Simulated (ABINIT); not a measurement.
# Quasiparticle gap of MgTe (Fm-3m) in ABINIT, part 2 of 3

How does a plane-wave GW calculation on MgTe (Fm-3m) run from the first input to the gap?

ABINIT 10.8.3; LDA and many-body steps on it, plane waves. Known limits of the many-body steps: not at the basis limit; no spin-orbit coupling; coarse k mesh.

So far. Step 2 (Ground state): The gap is indirect, with the least direct gap 1.64 eV higher.

## 3. Bands along the symmetry lines

Level of this step: DFT, LDA, plane waves, norm-conserving pseudopotentials (ABINIT).

The cheap functional maps the bands first; the places of the edges decide which points the dearer methods must see.

run.abi

```
acell 3*1.0 Angstrom
rprim 
  -0.000000000000 2.972395220000 2.972395220000
  2.972395220000 0.000000000000 2.972395220000
  2.972395220000 2.972395220000 0.000000000000
ntypat 2
znucl 12 52
natom 2
typat 1 2
xred 
  0.000000000000 0.000000000000 0.000000000000
  0.500000000000 0.500000000000 0.500000000000
pp_dirpath "pseudos"
pseudos "Mg.upf, Te.upf"
ecut 39
iscf -2
irdden 1
kptopt 0
nkpt 50
kpt 
  0.00000000 0.00000000 0.00000000
  0.06250000 0.00000000 0.06250000
  0.12500000 0.00000000 0.12500000
  0.18750000 0.00000000 0.18750000
  0.25000000 0.00000000 0.25000000
  0.31250000 0.00000000 0.31250000
  0.37500000 0.00000000 0.37500000
  0.43750000 0.00000000 0.43750000
  0.50000000 0.00000000 0.50000000
  0.51562500 0.03125000 0.51562500
  0.53125000 0.06250000 0.53125000
  0.54687500 0.09375000 0.54687500
  0.56250000 0.12500000 0.56250000
  0.57812500 0.15625000 0.57812500
  0.59375000 0.18750000 0.59375000
  0.60937500 0.21875000 0.60937500
  0.62500000 0.25000000 0.62500000
  0.37500000 0.37500000 0.75000000
  0.32812500 0.32812500 0.65625000
  0.28125000 0.28125000 0.56250000
  0.23437500 0.23437500 0.46875000
  0.18750000 0.18750000 0.37500000
  0.14062500 0.14062500 0.28125000
  0.09375000 0.09375000 0.18750000
  0.04687500 0.04687500 0.09375000
  0.00000000 0.00000000 0.00000000
  0.06250000 0.06250000 0.06250000
  0.12500000 0.12500000 0.12500000
  0.18750000 0.18750000 0.18750000
  0.25000000 0.25000000 0.25000000
  0.31250000 0.31250000 0.31250000
  0.37500000 0.37500000 0.37500000
  0.43750000 0.43750000 0.43750000
  0.50000000 0.50000000 0.50000000
  0.50000000 0.46875000 0.53125000
  0.50000000 0.43750000 0.56250000
  0.50000000 0.40625000 0.59375000
  0.50000000 0.37500000 0.62500000
  0.50000000 0.34375000 0.65625000
  0.50000000 0.31250000 0.68750000
  0.50000000 0.28125000 0.71875000
  0.50000000 0.25000000 0.75000000
  0.50000000 0.21875000 0.71875000
  0.50000000 0.18750000 0.68750000
  0.50000000 0.15625000 0.65625000
  0.50000000 0.12500000 0.62500000
  0.50000000 0.09375000 0.59375000
  0.50000000 0.06250000 0.56250000
  0.50000000 0.03125000 0.53125000
  0.50000000 0.00000000 0.50000000
istwfk *1
nband 24
nbdbuf 2
tolwfr 1e-08
nstep 40
prtwf 0
prtvol 0
indata_prefix "in"
outdata_prefix "out"
tmpdata_prefix "tmp"
```

Run with:

```
OMP_NUM_THREADS=1 mpirun -n 8 abinit run.abi > log
```

Numbers of over 12 decimals in the logs are rounded to 6 here.

Log:

```text
.Version 10.8.3 of ABINIT. v10.8.2 released Aug 2026.

 Symmetries : space group Fm -3 m (#225); Bravais cF (face-center cubic)
[... echo of the input left out ...]
== DATASET  1 ==================================================================
-   mpi_nproc: 8, omp_nthreads: 1 (-1 if OMP is not activated)

--- !DatasetInfo
iteration_state: {dtset: 1, }
dimensions: {natom: 2, nkpt: 50, mband: 24, nsppol: 1, nspinor: 1, nspden: 1, mpw: 4156, }
cutoff_energies: {ecut:  39.0, pawecutdg:  -1.0, }
electrons: {nelect:   3.40000000E+01, charge:   0.00000000E+00, occopt:   1.00000000E+00, tsmear:   1.00000000E-02, }

 Real(R)+Recip(G) space primitive vectors, cartesian coordinates (Bohr,Bohr^-1):
 R(1)=  0.0000000  5.6170129  5.6170129  G(1)= -0.0890153  0.0890153  0.0890153
 R(2)=  5.6170129  0.0000000  5.6170129  G(2)=  0.0890153 -0.0890153  0.0890153
 R(3)=  5.6170129  5.6170129  0.0000000  G(3)=  0.0890153  0.0890153 -0.0890153
 Unit cell volume ucvol=  3.5444288E+02 bohr^3
 Angles (23,13,12)=  6.00000000E+01  6.00000000E+01  6.00000000E+01 degrees

 getcut: wavevector=  0.0000  0.0000  0.0000  ngfft=  48  48  48
         ecut(hartree)=     39.000   => boxcut(ratio)=   2.14943

--- Pseudopotential description ------------------------------------------------
- Mg Generated using ONCVPSP code by D. R. Hamann
- 12.00000  10.00000  180309                  znucl, zion, pspdat
12 -1012 1 -1 1510                            pspcod,pspxc,lmax,lloc,mmax
     nproj     2     2     0
  pspatm : epsatm=    9.23542517
         --- l  ekb(1:nproj) -->
             0    2.239033   -0.828749
             1   -6.545315   -2.523783
 pspatm: atomic psp has been read  and splines computed

- Te Generated using ONCVPSP code by D. R. Hamann
- 52.00000  24.00000  180309                  znucl, zion, pspdat
12 -1012 2 -1 1278                            pspcod,pspxc,lmax,lloc,mmax
     nproj     2     2     2
  pspatm : epsatm=   29.40961451
         --- l  ekb(1:nproj) -->
             0    9.069423   -0.372756
[...]
pspatm: atomic psp has been read  and splines computed

--------------------------------------------------------------------------------

================================================================================
 prteigrs : about to open file out_EIG
 Non-SCF case, kpt    1 (  0.00000  0.00000  0.00000), residuals and eigenvalues=
  3.42E-09  8.95E-10  1.41E-09  3.10E-09  1.72E-09  1.27E-09  4.13E-09  5.53E-09
  2.37E-09  6.57E-09  1.65E-09  2.85E-09  5.40E-09  2.94E-09  1.01E-09  1.47E-09
  4.71E-09  9.42E-09  7.71E-09  5.81E-09  7.91E-09  9.07E-09  6.10E-06  1.54E-05
 -5.6045E+00 -3.7740E+00 -3.7740E+00 -3.7740E+00 -2.5726E+00 -1.3747E+00
 -1.3747E+00 -1.3747E+00 -1.1092E+00 -1.1092E+00 -1.1087E+00 -1.1087E+00
 -1.1087E+00 -2.2279E-01  1.9932E-01  1.9932E-01  1.9932E-01  2.7283E-01
[...]
Non-SCF case, kpt    2 (  0.06250  0.00000  0.06250), residuals and eigenvalues=
[...]
Non-SCF case, kpt    3 (  0.12500  0.00000  0.12500), residuals and eigenvalues=
[...]
Non-SCF case, kpt   49 (  0.50000  0.03125  0.53125), residuals and eigenvalues=
[...]
Non-SCF case, kpt   50 (  0.50000  0.00000  0.50000), residuals and eigenvalues=
[...]
-1.1087E+00 -1.6957E-01  4.9578E-02  1.3292E-01  1.3292E-01  2.1239E-01
  3.1389E-01  5.6538E-01  5.6538E-01  5.9623E-01  5.9647E-01  7.0187E-01

--- !ResultsGS
iteration_state: {dtset: 1, }
comment   : Summary of ground state results
lattice_vectors:
- [ -0.0000000,   5.6170129,   5.6170129, ]
- [  5.6170129,   0.0000000,   5.6170129, ]
- [  5.6170129,   5.6170129,   0.0000000, ]
lattice_lengths: [   7.94366,    7.94366,    7.94366, ]
lattice_angles: [ 60.000,  60.000,  60.000, ] # degrees, (23, 13, 12)
lattice_volume:   3.5444288E+02
convergence: {deltae:  0.000E+00, res2:  0.000E+00, residm:  9.990E-09, diffor:  0.000E+00, }
etotal    :  -3.40294716E+02
entropy   :   0.00000000E+00
fermie    :   1.99322372E-01
cartesian_stress_tensor: null
pressure_GPa: null
xred      :
- [  0.0000E+00,   0.0000E+00,   0.0000E+00, Mg]
- [  5.0000E-01,   5.0000E-01,   5.0000E-01, Te]
cartesian_forces: null
force_length_stats: {min: null, max: null, mean: null, }

 Integrated electronic density in atomic spheres:
 ------------------------------------------------
 Atom  Sphere_radius  Integrated_density
[...]
================================================================================

 ----iterations are completed or convergence reached----

 Mean square residual over all n,k,spin=   40.758E-10; max=  99.902E-10
 reduced coordinates (array xred) for    2 atoms
       0.000000000000      0.000000000000      0.000000000000
       0.500000000000      0.500000000000      0.500000000000

 cartesian coordinates (angstrom) at end:
    1      0.000000     0.000000     0.000000
    2      2.972395     2.972395     2.972395
 length scales=  1.889726125908  1.889726125908  1.889726125908 bohr
              =  1.000000000000  1.000000000000  1.000000000000 angstroms
 prteigrs : about to open file out_EIG
 Eigenvalues (hartree) for nkpt=  50  k points:
 kpt#   1, nband= 24, wtk=  1.00000, kpt=  0.0000  0.0000  0.0000 (reduced coord)
[...]
kpt#   2, nband= 24, wtk=  1.00000, kpt=  0.0625  0.0000  0.0625 (reduced coord)
[...]
kpt#   3, nband= 24, wtk=  1.00000, kpt=  0.1250  0.0000  0.1250 (reduced coord)
[...]
kpt#  49, nband= 24, wtk=  1.00000, kpt=  0.5000  0.0313  0.5313 (reduced coord)
[...]
kpt#  50, nband= 24, wtk=  1.00000, kpt=  0.5000  0.0000  0.5000 (reduced coord)
[...]
-1.10932   -1.10919   -1.10885   -1.10885   -1.10872   -0.16957    0.04958    0.13292
   0.13292    0.21239    0.31389    0.56538    0.56538    0.59623    0.59647    0.70187

== END DATASET(S) ==============================================================
================================================================================

 -outvars: echo values of variables after computation  --------
            nband          24
             nkpt          50
          spgroup         225
 [... the other variables as echoed above ...]

 Calculation completed.
```

Run time: 12 s. Hardware: 8 MPI ranks of Arm Neoverse V1, shared host; peak memory 0.58 GiB; 94 s of CPU time.

This step gave:

- gap: 0.3508 eV
- k of the valence top: 0.0469, 0.0469, 0.0938
- k of the conduction bottom: 0.5, 0, 0.5
- least direct gap: 2.000 eV

The gap is 0.351 eV, −0.005 eV from the run before at this level.

The electronic bands at the labelled points (eV, zero at the top of the highest filled band):

| point | band 14 | band 15 | band 16 | band 17 | band 18 | band 19 | band 20 | band 21 |
| --- | --- | --- | --- | --- | --- | --- | --- | --- |
| Γ | -11.49 | 0.00 | 0.00 | 0.00 | 2.00 | 6.07 | 6.07 | 6.07 |
| X | -10.04 | -4.08 | -1.81 | -1.81 | 0.35 | 3.11 | 9.96 | 9.96 |
| U | -10.05 | -3.64 | -3.39 | -1.44 | 1.67 | 5.23 | 7.11 | 8.38 |
| jump to K | -10.05 | -3.64 | -3.39 | -1.44 | 1.67 | 5.23 | 7.11 | 8.38 |
| Γ | -11.49 | 0.00 | 0.00 | 0.00 | 2.00 | 6.07 | 6.07 | 6.07 |
| L | -10.37 | -4.86 | -0.50 | -0.50 | 3.11 | 4.43 | 4.43 | 5.99 |
| W | -10.00 | -3.22 | -3.22 | -2.76 | 3.19 | 5.23 | 6.44 | 6.44 |
| X | -10.04 | -4.08 | -1.81 | -1.81 | 0.35 | 3.11 | 9.96 | 9.96 |

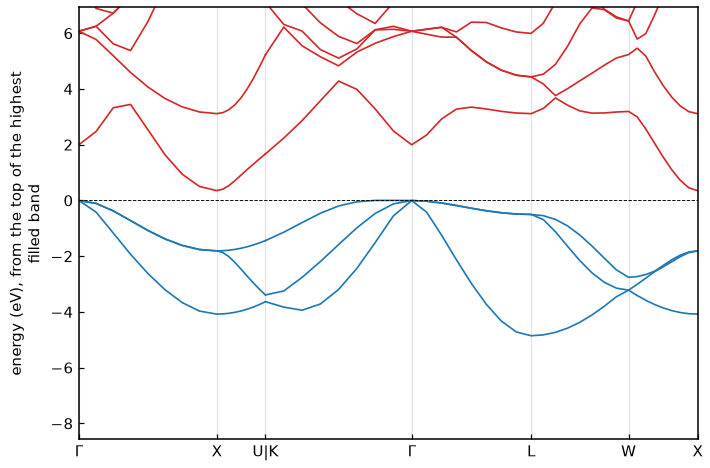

Electronic bands along the path; lines of filled and empty bands in two colours.

## 4. Empty states on the mesh, 4×4×4 mesh, 88 bands

The sums over transitions need many empty states on a uniform mesh; this step solves for them.

run.abi

```
acell 3*1.0 Angstrom
rprim 
  -0.000000000000 2.972395220000 2.972395220000
  2.972395220000 0.000000000000 2.972395220000
  2.972395220000 2.972395220000 0.000000000000
ntypat 2
znucl 12 52
natom 2
typat 1 2
xred 
  0.000000000000 0.000000000000 0.000000000000
  0.500000000000 0.500000000000 0.500000000000
pp_dirpath "pseudos"
pseudos "Mg.upf, Te.upf"
ecut 39
ngkpt 4 4 4
nshiftk 1
shiftk 0 0 0
kptopt 1
chksymbreak 0
iscf -2
irdden 1
istwfk *1
nband 88
nbdbuf 8
tolwfr 1e-09
nstep 60
prtvol 0
indata_prefix "in"
outdata_prefix "out"
tmpdata_prefix "tmp"
```

Log:

```text
.Version 10.8.3 of ABINIT. v10.8.2 released Aug 2026.

 Symmetries : space group Fm -3 m (#225); Bravais cF (face-center cubic)
[... echo of the input left out ...]
== DATASET  1 ==================================================================
-   mpi_nproc: 8, omp_nthreads: 1 (-1 if OMP is not activated)

--- !DatasetInfo
iteration_state: {dtset: 1, }
dimensions: {natom: 2, nkpt: 8, mband: 88, nsppol: 1, nspinor: 1, nspden: 1, mpw: 4156, }
cutoff_energies: {ecut:  39.0, pawecutdg:  -1.0, }
electrons: {nelect:   3.40000000E+01, charge:   0.00000000E+00, occopt:   1.00000000E+00, tsmear:   1.00000000E-02, }

 Real(R)+Recip(G) space primitive vectors, cartesian coordinates (Bohr,Bohr^-1):
 R(1)=  0.0000000  5.6170129  5.6170129  G(1)= -0.0890153  0.0890153  0.0890153
 R(2)=  5.6170129  0.0000000  5.6170129  G(2)=  0.0890153 -0.0890153  0.0890153
 R(3)=  5.6170129  5.6170129  0.0000000  G(3)=  0.0890153  0.0890153 -0.0890153
 Unit cell volume ucvol=  3.5444288E+02 bohr^3
 Angles (23,13,12)=  6.00000000E+01  6.00000000E+01  6.00000000E+01 degrees

 getcut: wavevector=  0.0000  0.0000  0.0000  ngfft=  48  48  48
         ecut(hartree)=     39.000   => boxcut(ratio)=   2.14943

--- Pseudopotential description ------------------------------------------------
- Mg Generated using ONCVPSP code by D. R. Hamann
- 12.00000  10.00000  180309                  znucl, zion, pspdat
12 -1012 1 -1 1510                            pspcod,pspxc,lmax,lloc,mmax
     nproj     2     2     0
  pspatm : epsatm=    9.23542517
         --- l  ekb(1:nproj) -->
             0    2.239033   -0.828749
             1   -6.545315   -2.523783
 pspatm: atomic psp has been read  and splines computed

- Te Generated using ONCVPSP code by D. R. Hamann
- 52.00000  24.00000  180309                  znucl, zion, pspdat
12 -1012 2 -1 1278                            pspcod,pspxc,lmax,lloc,mmax
     nproj     2     2     2
  pspatm : epsatm=   29.40961451
         --- l  ekb(1:nproj) -->
             0    9.069423   -0.372756
[...]
pspatm: atomic psp has been read  and splines computed

--------------------------------------------------------------------------------

================================================================================
 prteigrs : about to open file out_EIG
 Non-SCF case, kpt    1 (  0.00000  0.00000  0.00000), residuals and eigenvalues=
  2.87E-10  3.71E-10  3.18E-10  3.51E-10  6.16E-10  4.97E-10  4.91E-10  7.62E-10
  1.92E-10  2.67E-10  1.97E-10  3.40E-10  1.98E-10  1.14E-10  1.71E-10  2.93E-10
  6.99E-10  7.56E-11  6.21E-11  1.01E-10  5.24E-10  8.79E-11  1.21E-10  1.47E-10
[...]
-5.6045E+00 -3.7740E+00 -3.7740E+00 -3.7740E+00 -2.5726E+00 -1.3747E+00
 -1.3747E+00 -1.3747E+00 -1.1092E+00 -1.1092E+00 -1.1087E+00 -1.1087E+00
 -1.1087E+00 -2.2279E-01  1.9932E-01  1.9932E-01  1.9932E-01  2.7283E-01
[...]
2.2281E+00  2.2281E+00  2.2316E+00  2.2316E+00  2.2316E+00  2.2801E+00
  2.2801E+00  2.2801E+00  2.5003E+00  2.5686E+00  2.6185E+00  2.6185E+00
  2.6185E+00  2.6808E+00  2.6814E+00  2.6818E+00
 prteigrs : prtvol=0 or 1, do not print more k-points.

--- !ResultsGS
iteration_state: {dtset: 1, }
comment   : Summary of ground state results
lattice_vectors:
- [ -0.0000000,   5.6170129,   5.6170129, ]
- [  5.6170129,   0.0000000,   5.6170129, ]
- [  5.6170129,   5.6170129,   0.0000000, ]
lattice_lengths: [   7.94366,    7.94366,    7.94366, ]
lattice_angles: [ 60.000,  60.000,  60.000, ] # degrees, (23, 13, 12)
lattice_volume:   3.5444288E+02
convergence: {deltae:  0.000E+00, res2:  0.000E+00, residm:  9.969E-10, diffor:  0.000E+00, }
etotal    :  -3.40294716E+02
entropy   :   0.00000000E+00
fermie    :   1.99322372E-01
cartesian_stress_tensor: null
pressure_GPa: null
xred      :
- [  0.0000E+00,   0.0000E+00,   0.0000E+00, Mg]
- [  5.0000E-01,   5.0000E-01,   5.0000E-01, Te]
cartesian_forces: null
force_length_stats: {min: null, max: null, mean: null, }

 Integrated electronic density in atomic spheres:
 ------------------------------------------------
 Atom  Sphere_radius  Integrated_density
[...]
================================================================================

 ----iterations are completed or convergence reached----

 Mean square residual over all n,k,spin=   39.860E-11; max=  99.692E-11
 reduced coordinates (array xred) for    2 atoms
       0.000000000000      0.000000000000      0.000000000000
       0.500000000000      0.500000000000      0.500000000000

 cartesian coordinates (angstrom) at end:
    1      0.000000     0.000000     0.000000
    2      2.972395     2.972395     2.972395
 length scales=  1.889726125908  1.889726125908  1.889726125908 bohr
              =  1.000000000000  1.000000000000  1.000000000000 angstroms
 prteigrs : about to open file out_EIG
 Eigenvalues (hartree) for nkpt=   8  k points:
 kpt#   1, nband= 88, wtk=  0.01563, kpt=  0.0000  0.0000  0.0000 (reduced coord)
[...]
2.22812    2.22812    2.23161    2.23161    2.23161    2.28008    2.28008    2.28008
   2.50029    2.56865    2.61846    2.61850    2.61853    2.68083    2.68137    2.68179
 prteigrs : prtvol=0 or 1, do not print more k-points.

== END DATASET(S) ==============================================================
================================================================================

 -outvars: echo values of variables after computation  --------
            nband          88
             nkpt           8
          spgroup         225
 [... the other variables as echoed above ...]

 Calculation completed.
```

The job ended after 9.9 s (8 MPI ranks; peak memory 0.58 GiB).

This step gave:

- gap: 0.3557 eV
- k of the valence top: 0, 0, 0
- k of the conduction bottom: 0.5, 0.5, 0
- least direct gap: 2.000 eV
- k points computed: 8
- lowest point of the top converged band, above the valence top: 55.1795 eV

On this mesh the gap is 0.356 eV.

## 5. Screening, 4×4×4 mesh, 80 bands, screening to 130.6 eV

The RPA dielectric matrix is built and inverted for each q.

This step: RPA screening on LDA, plane waves, norm-conserving pseudopotentials.

Changes to run.abi since step 4:

```diff
@@ -20,10 +20,11 @@
 chksymbreak 0
-iscf -2
-irdden 1
 istwfk *1
-nband 88
-nbdbuf 8
-tolwfr 1e-09
-nstep 60
-prtvol 0
+occopt 1
+irdwfk 1
+optdriver 3
+nband 80
+ecuteps 4.8
+inclvkb 2
+awtr 1
+symchi 1
 indata_prefix "in"
```

Log:

```text
.Version 10.8.3 of ABINIT. v10.8.2 released Aug 2026.

 Symmetries : space group Fm -3 m (#225); Bravais cF (face-center cubic)
[... echo of the input left out ...]
== DATASET  1 ==================================================================
-   mpi_nproc: 8, omp_nthreads: 1 (-1 if OMP is not activated)

--- !DatasetInfo
iteration_state: {dtset: 1, }
dimensions: {natom: 2, nkpt: 8, mband: 80, nsppol: 1, nspinor: 1, nspden: 1, mpw: 4156, }
cutoff_energies: {ecut:  39.0, pawecutdg:  -1.0, }
electrons: {nelect:   3.40000000E+01, charge:   0.00000000E+00, occopt:   1.00000000E+00, tsmear:   1.00000000E-02, }

 SCREENING: Calculation of the susceptibility and dielectric matrices

 Based on a program developped by R.W. Godby, V. Olevano, G. Onida, and L. Reining.
 Incorporated in ABINIT by V. Olevano, G.-M. Rignanese, and M. Torrent.
.Using double precision arithmetic ; gwpc =  8

[... cell and pseudopotentials left out ...]
--------------------------------------------------------------------------------

 ==== K-mesh for the wavefunctions ====
 Number of points in the irreducible wedge :     8
[... list of points left out ...]
 Together with 48 symmetry operations and time-reversal symmetry
 yields    64 points in the full Brillouin Zone.

 ==== Q-mesh for the screening function ====
 Number of points in the irreducible wedge :     8
[... list of points left out ...]
 Together with 48 symmetry operations and time-reversal symmetry
 yields    64 points in the full Brillouin Zone.

 setmesh: FFT mesh size selected  =    30x   30x   30
          total number of points  =        27000

 vcoul_init : cutoff-mode = AUXILIARY_FUNCTION
 q-points for optical limit:   1
     1)      0.000010    0.000020    0.000030

- screening: taking advantage of time-reversal symmetry
- Maximum band index for partially occupied states nbvw = 17
- Remaining bands to be divided among processors   nbcw = 63
- Number of bands treated by each node ~7

 Number of electrons calculated from density =   34.0000; Expected =   34.0000
 average of density, n =  0.095925
 r_s =    1.3552
 omega_plasma =   29.8760 [eV]

 calculating chi0 at frequencies [eV] :
  1    0.000000E+00    0.000000E+00
  2    0.000000E+00    2.987596E+01

--------------------------------------------------------------------------------
  q-point number  1        q = ( 0.000000, 0.000000, 0.000000) [r.l.u.]
--------------------------------------------------------------------------------
[... chi0 elements left out ...]
 For q-point:  0.000010 0.000020 0.000030
  dielectric constant =  13.5595
  dielectric constant without local fields =  15.5287

  Average fulfillment of the sum rule on Im[epsilon] for q-point    1 :     44.30  [%]
[... wings left out ...]
  q-point number  2        q = ( 0.250000, 0.000000, 0.000000) [r.l.u.]
--------------------------------------------------------------------------------
[... chi0 elements left out ...]
  Average fulfillment of the sum rule on Im[epsilon] for q-point    2 :     54.61  [%]

 [... 6 further q-points ...]
```

Run time: 14 s. Hardware: 8 MPI ranks; peak memory 1.5 GiB; 1.9 min of CPU time.

Numbers from this step:

```yaml
eps_infinity_with_local_fields_on_this_mesh_along_the_program_s_q_direction: 13.56
the_same_without_local_fields: 15.53
plasma_frequency: 29.88 eV
plane_waves_in_the_screening_matrix: 169
```

Local fields lower ε∞ by 13 %. On a Γ-centred mesh this coarse the value itself is usually too large, while a short band sum pulls it down.

[end of part 2 of 3]

[Paths, hosts, dates, memory and timing lines, banners, echoed tables and standing remarks are left out of the program output.]

[Logs are printed without paths, hosts, clocks, repeated set-up lines and the standing remarks that a program may print on its own settings, such as how far it seeks lower states.]

[Runs of the session that timed out or met a known fault of the program may be left out.]

[Hosts, paths, dates, database ids (printed as entryN), source tags and the programs' standing remarks are cut or masked in the printed files.]

[G0W0 gaps are taken among the corrected bands and points alone; a level outside them can change the order at an edge.]

[Where the unnamed code stands beside ABINIT at settings called matched, ABINIT's density can come from a denser mesh and the files from another edition; pairs whose starting gaps differed by over 0.03 eV were left out, so agreement reads better than it is.]
